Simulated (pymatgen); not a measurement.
# Powder pattern of Bi₂Pt

Bi₂Pt, trigonal, space group P31m (No. 157), a = 6.620 Å and c = 6.347 Å (computed by DFT). The neutron powder pattern was calculated from the crystal structure from 10° to 55° for neutrons of 1.909 Å (kinematic theory, the nuclei alone scatter, B factors of 0.2 to 0.3 Å²). Lines under 0.5 % of the strongest are left out.

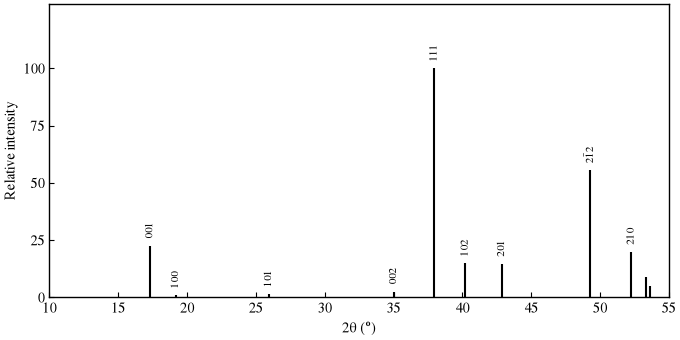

(111) dominates at 2θ = 37.96° (d = 2.935 Å). The next strongest, (21̄2) at 49.25°, reaches 55 % of it. The first line, (001) at 17.30°, comes from the widest-spaced planes that reflect noticeably, 6.347 Å apart.

The run (pymatgen, neutron powder pattern, Bi2Pt) took 1.9 s on 1 thread of Intel Xeon 6975P-C (Granite Rapids), shared host.
